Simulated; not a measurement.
# TlBr: doping and the phonons

Wanted: phonon shifts of TlBr against carrier density.

Method: DFT PBE, scalar-relativistic, plane waves, PAW.

### 1. The structure

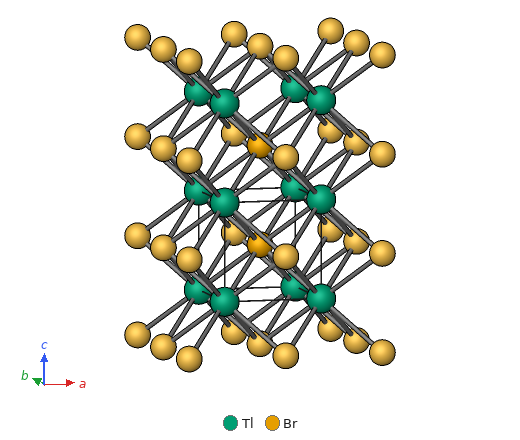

The starting structure, seen slightly off an axis (thallium teal, bromine orange). 1×1×2 cells are drawn. Some periodic images of atoms are drawn too.

### 2. The cell as tabulated

The cell keeps its given size, so that the results do not carry the functional's error in volume. Symmetry or small forces leave the ions in place.

Input file input.yaml:

```yaml
crystal:
  lattice:
    - [3.98, 0.0, 0.0]
    - [0.0, 3.98, 0.0]
    - [0.0, 0.0, 3.98]
  atoms:
    - { symbol: Tl, position: [0.0, 0.0, 0.0] }
    - { symbol: Br, position: [0.5, 0.5, 0.5] }
kpoints:
  mp_grid: { grid: [8, 8, 8] }
hamiltonian:
  xc: pbe
scf:
  occupations: { method: gaussian, width: 0.02 }
output:
  forces: true
  stress: true
  eigenvalues: true
  populations: true
```

Launch:

```
dft run input.yaml --threads 4 --pin off --max-ram 8192MiB --backend cpu --events-out ev --progress --plain --runs-dir out
```

Numbers of over 12 decimals in the logs are rounded to 6 here.

The log of the run:

```text
Engine: dft, aarch64-unknown-linux-gnu
Pseudopotentials: kind: paw
Pseudopotential: Tl, paw, valence charge 13, recommended cutoff 420 eV (normal), Tl.paw
Pseudopotential: Br, paw, valence charge 7, recommended cutoff 420 eV (normal), Br.paw
Functional definition: PBE
  parameter kappa = 0.804
  parameter beta = 0.066725
  exchange = pbe_x(kappa = kappa, mu = beta*pi^2/3)
  correlation = pbe_c(beta = beta)
Crystal: 2 atoms, lattice volume = 63.045 Å³
Basis set: ecut = 420 eV, 1237 PW (Γ), exchange–correlation on 54×54×54 points (8 copies of the dense FFT grid, shifted against one another)
Bands: 14, of which v1, the nominal top of the filled ones, is band 10 counted from 1 (9 counted from 0)
Symmetry: 48 space group operations
Space group: Pm-3m (ITA 221), of the structure as read, at distance tolerance 4.0e-5 Å
k-points: 35 of 512
Non-local potential: Tl, projectors of the file, l = 0: 2, l = 1: 2, l = 2: 2, l = 3: 1
Non-local potential: Br, projectors of the file, l = 0: 2, l = 1: 2, l = 2: 2
PAW form: soft (Blöchl's): semilocal exchange-correlation on the pseudo side does not see the compensation charge
PAW one-centre angular grid: Tl, 590 points (default); XC on 64 Gauss nodes
PAW one-centre angular grid: Br, 110 points (default); XC on 64 Gauss nodes
Initial density: superposition of atomic densities (neutral atoms: chi_scale 0, normalization atom), corrected by the library's trained network
Initial wavefunctions: pseudopotential atomic-orbital guess
Functional: x = pbe(κ = 0.804, μ = 0.219515), c = pbe(β = 0.066725)
SCF iter   1: F=—  HF=-14228.994759 eV  |F-HF|=—  |Δ(HF+E_count)|=         —  Δρ=5.38e-4  dr2=2.78e-4  ethr=1.77e-3  ⟨swp⟩=6.6  Hψ=2837  notcnv=0
preconditioner: auto → Resta (q_TF=auto, 2.253 Å⁻¹)  ε∞=3.6  [insulator: Δε(μ)=1.850 eV  Ē_g=13.037 eV  σ=0.020 eV  W_gap=1.00  n_scr=18 (ndim 8)  ℏωp=20.9 eV  f_vac=0.000  D(μ)=0.00/eV (n_scr^D=0)  ε∞_Penn≈3.6]
SCF iter   2: F=—  HF=-14228.994105 eV  |F-HF|=—  |Δ(HF+E_count)|=   6.53e-4  Δρ=6.51e-4  dr2=5.73e-4  ethr=1.39e-6  ⟨swp⟩=3.1  Hψ=1490  notcnv=0
SCF iter   3: F=—  HF=-14228.994026 eV  |F-HF|=—  |Δ(HF+E_count)|=   7.96e-5  Δρ=4.64e-4  dr2=2.98e-4  ethr=1.39e-6  ⟨swp⟩=1.0  Hψ=490  notcnv=0
SCF iter   4: F=—  HF=-14228.993969 eV  |F-HF|=—  |Δ(HF+E_count)|=   5.63e-5  Δρ=3.68e-4  dr2=1.78e-4  ethr=1.39e-6  ⟨swp⟩=1.0  Hψ=490  notcnv=0
SCF iter   5: F=—  HF=-14228.993961 eV  |F-HF|=—  |Δ(HF+E_count)|=   8.75e-6  Δρ=5.75e-5  dr2=2.26e-6  ethr=8.90e-7  ⟨swp⟩=2.0  Hψ=778  notcnv=0
SCF iter   6: F=—  HF=-14228.993960 eV  |F-HF|=—  |Δ(HF+E_count)|=   3.35e-7  Δρ=7.21e-5  dr2=7.13e-6  ethr=1.13e-8  ⟨swp⟩=2.0  Hψ=840  notcnv=0
SCF iter   7: F=—  HF=-14228.993960 eV  |F-HF|=—  |Δ(HF+E_count)|=   2.33e-7  Δρ=6.64e-5  dr2=6.02e-6  ethr=1.13e-8  ⟨swp⟩=1.0  Hψ=490  notcnv=0
SCF iter   8: F=—  HF=-14228.993959 eV  |F-HF|=—  |Δ(HF+E_count)|=   7.49e-7  Δρ=5.14e-5  dr2=3.60e-6  ethr=1.13e-8  ⟨swp⟩=1.0  Hψ=490  notcnv=0
SCF iter   9: F=—  HF=-14228.993958 eV  |F-HF|=—  |Δ(HF+E_count)|=   8.33e-7  Δρ=2.48e-5  dr2=8.39e-7  ethr=1.13e-8  ⟨swp⟩=2.0  Hψ=605  notcnv=0
SCF iter  10: F=-14228.993958 eV  HF=-14228.993958 eV  |F-HF|=1.56e-10  |Δ(HF+E_count)|=   2.49e-7  Δρ=5.37e-7  dr2=1.19e-10  ethr=5.00e-10  ⟨swp⟩=3.1  Hψ=1993  notcnv=0
SCF 1 converged in 10 iterations: F = -14228.993958 eV  dr2 = 1.19e-10
  greatest PAW one-centre occupation: 0.967 electrons in one spin orbital (limit 2), on the Tl atom at site 0 (counted from 0), in its partial waves of l = 2
SCF converged after 10 iterations
Free energy (F): -14228.993958 eV
Harris-Foulkes:  -14228.993958 eV  (|F-HF|=1.56e-10)
Internal energy: -14228.993958 eV  (E = F + TS)
E sigma→0 (E₀):  -14228.993958 eV
Fermi energy:    6.083268 eV
--- Per-component energies (eV) ---
  E_band       = -41.558591
  E_kinetic    = 464.728893
  E_local      = -1221.567052  (includes V_loc(G=0)·N_el)
  E_nonlocal   = 388.123931
  E_hartree    = 426.822666
  E_xc         = -495.611837
  E_vxc        = -245.783789  (∫ρ·V_xc dr)
  E_paw        = -12408.539962  (= ΣΔE_a)
  E_vpaw       = -280.705865  (= ΣTr[D̂ρ^β])
  E_aug_tail   = 0.000033  (compensation charges beyond the density's cutoff)
  E_ewald      = -1382.950630
  E_smearing   = -0.000000  (= −TS)
  E_closure    = -0.000000  (closes the sum)
  Σ components = -14228.993958   (vs F -14228.993958, Δ=0.00e0)
--- Forces (eV/Å), atoms counted from 1 ---
  atom   1  Tl    -0.00000000    -0.00000000     0.00000000
  atom   2  Br     0.00000000     0.00000000     0.00000000
  max |Σ_I F_I| component: 1.38e-30 eV/Å
--- Stress (GPa, compression-positive) ---
        1.228891       0.000000       0.000000
        0.000000       1.228891       0.000000
        0.000000      -0.000000       1.228891
  P = ⅓ Tr σ = 1.2289 GPa (12.289 kbar)
--- Band table (eV; the first three rows and the last of 35) ---
  k-point 0: bands = [... 6 lower, 0.5103, 3.8466, 3.8466, 3.8466, 12.1626, 12.1626, 12.3811, 12.3811]
  k-point 1: bands = [... 6 lower, 0.3747, 3.9131, 3.9131, 3.9332, 10.9158, 12.1624, 12.1624, 12.2598]
  k-point 2: bands = [... 6 lower, 0.0542, 4.0822, 4.0822, 4.2319, 9.2341, 11.6403, 11.6403, 12.5383]
  k-point 34: bands = [... 6 lower, 2.4097, 3.2295, 3.2295, 3.2295, 7.2950, 7.2950, 7.2950, 17.9620]
--- Löwdin populations: 2 sites ---
  site symbol       q [e]
     0     Tl     12.7900
     1     Br      7.1818
  spilling = 0.001412 (of n_electrons = 20.000000)
```

Run time: 0.68 s. Hardware: 4 threads of Arm Neoverse V2, shared host; peak memory 0.33 GiB; 2.2 s of CPU time.

This step gave:

```
free energy                         : -14228.9940 eV
pressure                            : 1.229 GPa
energy per atom                     : -7114.4970 eV
volume per atom                     : 31.52 Å³
VBM k                               : 0, 0, -0.5
CBM k                               : 0, 0, -0.5
gap on the ground-state mesh        : 1.856 eV
direct gap on the ground-state mesh : 1.856 eV
```

At this level the gap is 1.86 eV on the k-mesh of the self-consistent run, which can miss the band edges.

### 3. Ground state, charge -0.2 e/cell

input.yaml, the sections that differ from step 2:

```yaml
total_charge: -0.2
scf:
  occupations: { method: fermi_dirac, width: 0.1 }
  n_extra_bands: 8
# crystal, kpoints, hamiltonian, output: as in step 2
```

The log of the run:

```text
[...]
Crystal: 2 atoms, lattice volume = 63.045 Å³
Basis set: ecut = 420 eV, 1237 PW (Γ), exchange–correlation on 54×54×54 points (8 copies of the dense FFT grid, shifted against one another)
Bands: 19, of which v1, the nominal top of the filled ones, is band 10 counted from 1 (9 counted from 0)
Symmetry: 48 space group operations
[...]
k-points: 35 of 512
[...]
SCF iter   1: F=—  HF=-14227.559562 eV  |F-HF|=—  |Δ(HF+E_count)|=         —  Δρ=1.42e-2  dr2=1.52e-1  ethr=1.77e-3  ⟨swp⟩=7.4  Hψ=3529  notcnv=0  defer=25
[...]
SCF iter   7: F=-14227.493682 eV  HF=-14227.493682 eV  |F-HF|=1.43e-8  |Δ(HF+E_count)|=   6.58e-7  Δρ=5.92e-6  dr2=2.19e-8  ethr=4.95e-10  ⟨swp⟩=10.5  Hψ=3551  notcnv=0
SCF 1 converged in 7 iterations: F = -14227.493682 eV  dr2 = 2.19e-8
[...]
SCF converged after 7 iterations
Free energy (F): -14227.493682 eV
[...]
Internal energy: -14227.473644 eV  (E = F + TS)
E sigma→0 (E₀):  -14227.483663 eV
Entropy (-TS):   -0.020038 eV (-10.019 meV/atom)
Fermi energy:    7.701396 eV
[...]
--- Stress (GPa, compression-positive) ---
        0.891569       0.000000       0.000000
        0.000000       0.891569      -0.000000
        0.000000       0.000000       0.891569
  P = ⅓ Tr σ = 0.8916 GPa (8.916 kbar)
--- Band table (eV; the first three rows and the last of 35) ---
  k-point 0: bands = [... 6 lower, 0.4736, 3.7492, 3.7492, 3.7492, 12.0280, 12.0280, 12.3280, 12.3280, ... 5 higher]
  k-point 1: bands = [... 6 lower, 0.3340, 3.8158, 3.8158, 3.8400, 10.8314, 12.1077, 12.1077, 12.1255, ... 5 higher]
  k-point 2: bands = [... 6 lower, 0.0059, 3.9849, 3.9849, 4.1480, 9.1499, 11.5819, 11.5819, 12.4049, ... 5 higher]
  k-point 34: bands = [... 6 lower, 2.4116, 3.1288, 3.1288, 3.1288, 7.1994, 7.1994, 7.1994, 17.8343, ... 5 higher]
--- Löwdin populations: 2 sites ---
  site symbol       q [e]
     0     Tl     12.9582
     1     Br      7.2084
  spilling = 0.001654 (of n_electrons = 20.200000)
```

The job ended after 0.85 s (4 threads; peak memory 0.33 GiB).

Numbers from this step:

| Property | Result |
| --- | --- |
| free energy | -14227.4937 eV |
| energy at zero smearing | -14227.4837 eV |
| smearing term TS | 0.02004 eV |
| energy per atom | -7113.7418 eV |

### 4. Phonons, charge -0.2 e/cell

The force constants come from the linear response of the density to a displacement.

input.yaml, the sections that differ from step 3:

```yaml
output:
  eigenvalues: true
phonons:
  method: dfpt
  qmesh: [2, 2, 2]
  temperatures: { t_max: 1000, t_step: 50 }
  qpath:
    path:
      - [[0.0, 0.0, 0.0], [0.0, 0.5, 0.0], [0.5, 0.5, 0.0], [0.0, 0.0, 0.0], [0.5, 0.5, 0.5], [0.0, 0.5, 0.0]]
      - [[0.5, 0.5, 0.5], [0.5, 0.5, 0.0]]
    npoints: 10
# crystal, total_charge, kpoints, hamiltonian, scf: as in step 3
```

The log of the run:

```text
[...]
Crystal: 2 atoms, lattice volume = 63.045 Å³
Basis set: ecut = 420 eV, 1237 PW (Γ), exchange–correlation on 54×54×54 points (8 copies of the dense FFT grid, shifted against one another)
Bands: 19, of which v1, the nominal top of the filled ones, is band 10 counted from 1 (9 counted from 0)
Symmetry: 48 space group operations
k-points: 35 of 512
[...]
SCF iter   1: F=—  HF=-14227.559567 eV  |F-HF|=—  |Δ(HF+E_count)|=         —  Δρ=1.42e-2  dr2=1.52e-1  ethr=1.77e-3  ⟨swp⟩=7.4  Hψ=3529  notcnv=0  defer=25
[...]
SCF iter  10: F=-14227.493682 eV  HF=-14227.493682 eV  |F-HF|=3.64e-12  |Δ(HF+E_count)|=  2.55e-11  Δρ=4.50e-8  dr2=1.99e-12  ethr=1.00e-12  ⟨swp⟩=11.5  Hψ=3341  notcnv=0
SCF 1 converged in 10 iterations: F = -14227.493682 eV  dr2 = 1.99e-12
[...]
NSCF: frozen V_eff on 35 k-points
[...]
DFPT response loops at q = (0, 0, 0) (fractional): preconditioner auto → Kerker (q_TF=auto, 2.257 Å⁻¹) (partly filled bands, converged f_vac=0.000); β = 1.00, the filter's whole step (`scf.mixing.beta` (0.50) is not read by the response loops under this deck's `scf.mixing.preconditioner`; to damp them name `kerker` or `kerker_dos`, under which they read `scf.mixing.beta`, and type it under 1.00, their step now; both keys bind the ground state too); Broyden in place of MSR1
[...]
SCF converged after 10 iterations
Free energy (F): -14227.493682 eV
[...]
Internal energy: -14227.473644 eV  (E = F + TS)
E sigma→0 (E₀):  -14227.483663 eV
Entropy (-TS):   -0.020038 eV (-10.019 meV/atom)
Fermi energy:    7.701405 eV
[...]
--- Band table (eV; the first three rows and the last of 35) ---
  k-point 0: bands = [... 6 lower, 0.4736, 3.7492, 3.7492, 3.7492, 12.0279, 12.0279, 12.3280, 12.3280, ... 5 higher]
  k-point 1: bands = [... 6 lower, 0.3341, 3.8158, 3.8158, 3.8400, 10.8314, 12.1077, 12.1077, 12.1254, ... 5 higher]
  k-point 2: bands = [... 6 lower, 0.0059, 3.9850, 3.9850, 4.1480, 9.1499, 11.5820, 11.5820, 12.4049, ... 5 higher]
  k-point 34: bands = [... 6 lower, 2.4116, 3.1289, 3.1289, 3.1289, 7.1995, 7.1995, 7.1995, 17.8343, ... 5 higher]
--- Phonons (Γ-DFPT): 2 representative perturbations + reference (Σ response iterations 6) ---
  ASR residual: 1.106e-4 → 0.000e0 eV/Å²; symmetrization residual: 4.574e-5 eV/Å²
  ASR residual per site (eV/Å²): 4.55e-5 1.11e-4
  Γ frequencies (cm⁻¹): 0.00 0.00 0.00 50.27 50.27 50.27
--- Phonons (arbitrary-q DFPT): 4 irreducible q on the 2×2×2 mesh ---
  q = [0.0000, 0.0000, 0.0000] (star 1, of the zone-centre solve; hermiticity 1.71e-4, symmetrization 3.19e-11): 0.00 0.00 0.00 50.27 50.27 50.27
  q = [0.0000, 0.0000, -0.5000] (star 3, 4 solved perturbations in 400 linear systems a pass and spin channel, the states on 125 of 512 k-point pairs; hermiticity 1.46e-13, symmetrization 1.77e-13): 24.46 24.46 61.56 61.56 61.56 96.46
[...]
q = [-0.5000, -0.5000, -0.5000] (star 1, 2 solved perturbations on 75 of 512 k-point pairs; hermiticity 1.04e-13, symmetrization 1.63e-12): 42.05 42.05 42.05 91.06 91.06 91.06
  sum rule: each row above includes the acoustic sum rule's correction from the zone centre's row sums; it moved no ω² by more than (0.61 cm⁻¹)²
  mesh force constants: q→R imaginary residual 1.30e-17; ASR residual 1.106e-4 → 0.000e0 eV/Å²; symmetrization residual 7.772e-16 eV/Å²
  interpolated dispersion: 62 rows × 6 modes
  density of states and harmonic sums: on the 16×16×16 q-mesh, interpolated from the force constants of a 2×2×2 supercell (no non-analytic term)
  largest difference from the sums on the solved wave vectors: F 9.25e-2 eV, S 1.25e-4 and C_V 3.23e-5 eV/K
  zero-point energy: 0.019817 eV/cell   skipped modes (ω ≤ 0): 3   left out of the sums: 1.22e-4 of the cell's modes: C_V's classical limit lies that fraction below 3 k_B per atom; for a crystal, a wire or a layer, F and S can be off by more, and a phonons.interpolated_qmesh denser along its periods is the remedy for the sampling
```

The job ended after 22 s (4 threads; peak memory 0.6 GiB; 82 s of CPU time).

This step gave:

```yaml
gamma_frequencies: 0, 0, 0, 50.27, 50.27, 50.27 cm⁻¹ (negative: imaginary), no LO-TO term
lowest_on_path: 0 cm⁻¹
zero_point_energy: 0.01982 eV/cell
point_group: m-3m
unstable_on_mesh: no
share_imaginary: 0
highest_frequency: 96 cm⁻¹
mean_frequency: 53.3 cm⁻¹
debye_temperature_moment2: 107 K, from the second moment of the spectrum
log_mean_frequency: 48.4 cm⁻¹
```

No LO-TO term. Phonon branches along the path, in cm⁻¹:

```tsv
point	branch 1	branch 2	branch 3	branch 4	branch 5	branch 6
Γ	0	0	0	50	50	50
X	24	24	62	62	62	96
M	21	35	35	54	80	80
Γ	0	0	0	50	50	50
R	42	42	42	91	91	91
X	24	24	62	62	62	96
jump to R	42	42	42	91	91	91
M	21	35	35	54	80	80
```

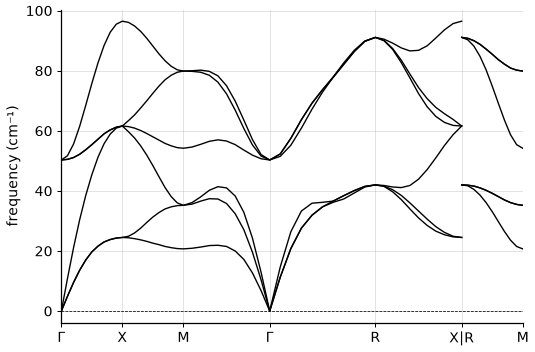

Phonon branches along the path.

The phonon density of states has structure finer than the step of the table below, so its rows give means over 5 cm⁻¹, whole bins alone (the curve runs from 0.5 to 96.5 cm⁻¹). Peaks (cm⁻¹: height): 24.5: 0.148, 36.5: 0.142, 40.5: 0.156, 60.5: 0.106, 81.5: 0.113.

Tetrahedra on 16 16 16, mean over bins of 1 cm⁻¹. The phonon density of states by wavenumber; means over each step:

```tsv
wavenumber (cm⁻¹)	phonon density of states (1/cm⁻¹/cell)
5	3.8e-4
10	0.00188
15	0.00694
20	0.0397
25	0.127
30	0.0937
35	0.120
40	0.122
45	0.0478
50	0.0295
55	0.0544
60	0.102
65	0.0732
70	0.0682
75	0.0747
80	0.0991
85	0.0997
90	0.0343
```

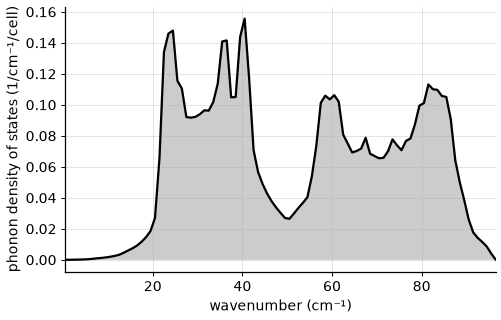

Phonon density of states against wavenumber.

### 5. Ground state, charge -0.08 e/cell

input.yaml, the sections that differ from step 4:

```yaml
total_charge: -0.08
output:
  forces: true
  stress: true
  eigenvalues: true
  populations: true
# crystal, kpoints, hamiltonian, scf: as in step 4
# phonons: removed
```

The log of the run:

```text
[...]
Crystal: 2 atoms, lattice volume = 63.045 Å³
Basis set: ecut = 420 eV, 1237 PW (Γ), exchange–correlation on 54×54×54 points (8 copies of the dense FFT grid, shifted against one another)
Bands: 19, of which v1, the nominal top of the filled ones, is band 10 counted from 1 (9 counted from 0)
Symmetry: 48 space group operations
[...]
k-points: 35 of 512
[...]
k-point 1: bands = [... 6 lower, 0.3575, 3.8734, 3.8734, 3.8951, 10.8809, 12.1398, 12.1398, 12.2042, ... 5 higher]
  k-point 2: bands = [... 6 lower, 0.0340, 4.0425, 4.0425, 4.1975, 9.1991, 11.6163, 11.6163, 12.4832, ... 5 higher]
  k-point 34: bands = [... 6 lower, 2.4099, 3.1883, 3.1883, 3.1883, 7.2554, 7.2554, 7.2554, 17.9090, ... 5 higher]
--- Löwdin populations: 2 sites ---
  site symbol       q [e]
     0     Tl     12.8571
     1     Br      7.1928
  spilling = 0.001501 (of n_electrons = 20.080000)
[key lines of the parts left out:]
SCF converged after 7 iterations
Free energy (F): -14228.407766 eV
Fermi energy:    7.517393 eV
P = ⅓ Tr σ = 1.0727 GPa (10.727 kbar)
```

It took 0.84 s on 4 threads; peak memory 0.34 GiB.

### 6. Phonons, charge -0.08 e/cell

input.yaml, the sections that differ from step 5:

```yaml
output:
  eigenvalues: true
phonons:
  method: dfpt
  qmesh: [2, 2, 2]
  temperatures: { t_max: 1000, t_step: 50 }
  qpath:
    path:
      - [[0.0, 0.0, 0.0], [0.0, 0.5, 0.0], [0.5, 0.5, 0.0], [0.0, 0.0, 0.0], [0.5, 0.5, 0.5], [0.0, 0.5, 0.0]]
      - [[0.5, 0.5, 0.5], [0.5, 0.5, 0.0]]
    npoints: 10
# crystal, total_charge, kpoints, hamiltonian, scf: as in step 5
```

The log of the run:

```text
[...]
Crystal: 2 atoms, lattice volume = 63.045 Å³
Basis set: ecut = 420 eV, 1237 PW (Γ), exchange–correlation on 54×54×54 points (8 copies of the dense FFT grid, shifted against one another)
Bands: 19, of which v1, the nominal top of the filled ones, is band 10 counted from 1 (9 counted from 0)
Symmetry: 48 space group operations
k-points: 35 of 512
[...]
k-point 34: bands = [... 6 lower, 2.4099, 3.1884, 3.1884, 3.1884, 7.2554, 7.2554, 7.2554, 17.9090, ... 5 higher]
[...]
ASR residual: 1.136e-4 → 0.000e0 eV/Å²; symmetrization residual: 4.857e-5 eV/Å²
  ASR residual per site (eV/Å²): 7.44e-5 1.14e-4
  Γ frequencies (cm⁻¹): 0.00 0.00 0.00 43.47 43.47 43.47
--- Phonons (arbitrary-q DFPT): 4 irreducible q on the 2×2×2 mesh ---
[...]
interpolated dispersion: 62 rows × 6 modes
[...]
[key lines of the parts left out:]
SCF converged after 9 iterations
Free energy (F): -14228.407766 eV
Fermi energy:    7.517409 eV
```

The job ended after 22 s (4 threads; peak memory 0.6 GiB).

### 7. Self-consistent run, charge -0.02 e/cell

input.yaml, the sections that differ from step 6:

```yaml
total_charge: -0.02
output:
  forces: true
  stress: true
  eigenvalues: true
  populations: true
# crystal, kpoints, hamiltonian, scf: as in step 6
# phonons: removed
```

The log of the run:

```text
[...]
Crystal: 2 atoms, lattice volume = 63.045 Å³
Basis set: ecut = 420 eV, 1237 PW (Γ), exchange–correlation on 54×54×54 points (8 copies of the dense FFT grid, shifted against one another)
Bands: 19, of which v1, the nominal top of the filled ones, is band 10 counted from 1 (9 counted from 0)
Symmetry: 48 space group operations
[...]
k-points: 35 of 512
[...]
k-point 1: bands = [... 6 lower, 0.3702, 3.9024, 3.9024, 3.9229, 10.9066, 12.1565, 12.1565, 12.2451, ... 5 higher]
  k-point 2: bands = [... 6 lower, 0.0489, 4.0715, 4.0715, 4.2226, 9.2249, 11.6341, 11.6341, 12.5237, ... 5 higher]
  k-point 34: bands = [... 6 lower, 2.4097, 3.2183, 3.2183, 3.2183, 7.2848, 7.2848, 7.2848, 17.9477, ... 5 higher]
--- Löwdin populations: 2 sites ---
  site symbol       q [e]
     0     Tl     12.8066
     1     Br      7.1847
  spilling = 0.001433 (of n_electrons = 20.020000)
[key lines of the parts left out:]
SCF converged after 6 iterations
Free energy (F): -14228.852973 eV
Fermi energy:    7.245659 eV
P = ⅓ Tr σ = 1.1890 GPa (11.890 kbar)
```

Elapsed: 0.82 s, on 4 threads; peak memory 0.34 GiB.

[end of part 1 of 2]

[Launcher and loader lines and one remark on files are left out of these logs.]

[Logs are printed without paths, hosts, clocks, repeated set-up lines and the standing remarks that a program may print on its own settings, such as how far it seeks lower states.]

[Hosts, paths, dates, database ids (printed as entryN), source tags and the programs' standing remarks are cut or masked in the printed files.]
